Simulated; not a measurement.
Single-point calculation, with input and output: CH5Si (charge +1)

- system: CH5Si, charge +1
- method: RKS B3LYP-D4/def2-TZVPP

The geometry is a minimum found at another level. The geometry comes from this level: PBE0-D4/def2-TZVP.

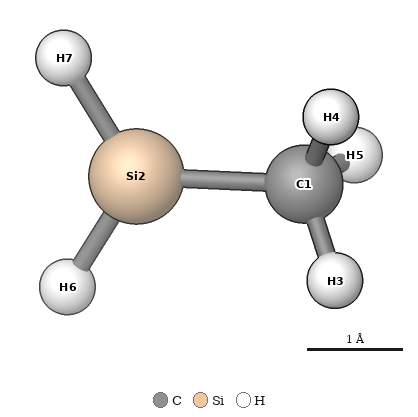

The structure (ball-and-stick view, seen at a tilt; atoms are numbered from 1 in the order of the input).

Results in brief:

- outcome: converged
- total energy: −8988.9938 eV
- mean-field energy: −8988.8820 eV
- dispersion energy: −0.1118 eV
- SCF solution under orbital rotations: stable
- hardware: 2 threads of Arm Neoverse V1, 95 GiB of memory available, shared host
- wall time: 1.4 s (CPU time 2.5 s)
- peak memory: 0.2 GiB

Input:
```yaml
crystal:
  periodic: [false, false, false]
  atoms:
    - {symbol: C, position_ang: [-0.187866, -0.781093, -0.219599]}
    - {symbol: Si, position_ang: [0.257004, 0.891026, 0.300127]}
    - {symbol: H, position_ang: [-0.671921, -1.347068, 0.579710]}
    - {symbol: H, position_ang: [0.666149, -1.322447, -0.634349]}
    - {symbol: H, position_ang: [-0.925430, -0.667479, -1.033811]}
    - {symbol: H, position_ang: [-0.482292, 1.590245, 1.366296]}
    - {symbol: H, position_ang: [1.344366, 1.636816, -0.358345]}
basis:
  gaussian: {orbitals: def2-TZVPP}
total_charge: 1
hamiltonian: {xc: {name: B3LYP}, dispersion: d4}
```

Launch command:
```bash
dft run in.yaml --threads 2 --pin off --events-out ev --progress --plain --max-ram 4352MiB
```

What the program printed:
```
Functional definition: B3LYP
  name "B3LYP"
  cite "Stephens, Devlin, Chabalowski & Frisch, J. Phys. Chem. 98, 11623 (1994) doi:10.1021/j100096a001"
  cite "Becke, Phys. Rev. A 38, 3098 (1988) doi:10.1103/PhysRevA.38.3098"
  cite "Lee, Yang & Parr, Phys. Rev. B 37, 785 (1988) doi:10.1103/PhysRevB.37.785"
  cite "Vosko, Wilk & Nusair, Can. J. Phys. 58, 1200 (1980) doi:10.1139/p80-159"
  parameter a0 = 0.2
  parameter ax = 0.72
  parameter ac = 0.81
  exchange = (1 - a0 - ax)*slater_x + ax*b88_x + a0*exact_x
  correlation = (1 - ac)*vwn_rpa_c + ac*lyp_c
766 factors; their error is unknown
mean field evaluation 1: about -8976.4178 eV, gradient 7.6e1 eV
mean field evaluation 2: about -8962.6704 eV, gradient 9.0e1 eV
mean field evaluation 4: about -8988.8511 eV, gradient 3.4e0 eV
mean field evaluation 8: about -8988.8818 eV, gradient 3.6e-2 eV
mean field -8988.88178809 eV, -330.3353128294 hartree, gradient 5.4e-5 eV, S^2 0.000000; 0 other end points of the search recorded, 0 dependent functions left out
reference -8988.88201557 eV, -330.3353211890 hartree; 12, 12 occupied and 131, 131 virtual orbitals, 766 factors
Total energy: -8988.99379548 eV, -330.3394290252 hartree
```
